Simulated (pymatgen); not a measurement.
# RbCo₂Se₂: X-ray and neutron lines compared

RbCo₂Se₂, tetragonal, space group I4/mmm (No. 139), with a = 3.917 Å and c = 13.952 Å (computed by DFT). The two patterns below are simulations from the same structure, for Co Kα radiation (1.7903 Å) and neutrons of 1.1545 Å (without magnetic scattering). The axis Q = 4π sin θ/λ doesn’t depend on the wavelength, so lines of the same planes stand at the same place.

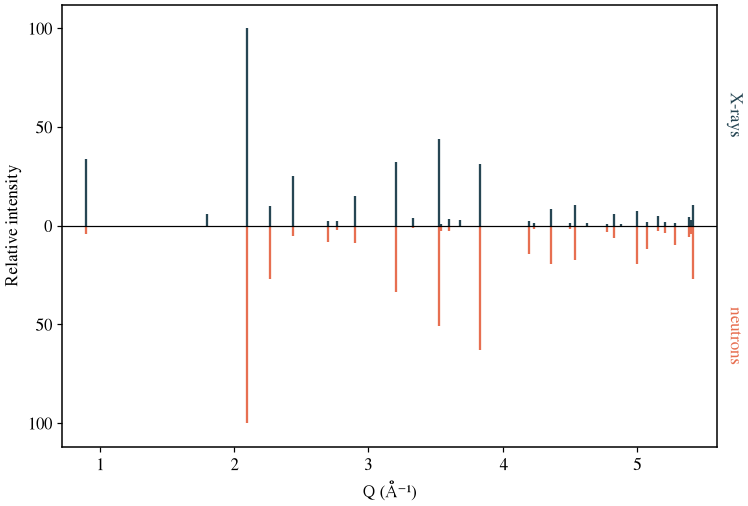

(103), at d = 2.996 Å, is the strongest line with both in the range shown. (213) goes from 31 % with X-rays to 63 % with neutrons. (002) goes from 34 % with X-rays to 4 % with neutrons. X-rays scatter from electrons, so Rb with 37 of them outweighs Co with 27, and the atoms' scattering falls off towards high Q. Neutrons scatter from nuclei, without such a fall-off, and with scattering lengths that have nothing to do with the number of electrons: 7.1 fm for Rb, 8.0 fm for Se and 2.5 fm for Co. Both patterns are scaled to their strongest line in the range shown; lines under about 1 % are missing. Whether RbCo₂Se₂ takes this structure at room conditions isn't tested here.

Measured cost of the runs behind these results (pymatgen, RbCo2Se2), all on 1 thread of Arm Neoverse V2, shared host:

| run | wall time |
| --- | --- |
| X-ray powder pattern | 1.3 s |
| neutron powder pattern | 1.2 s |
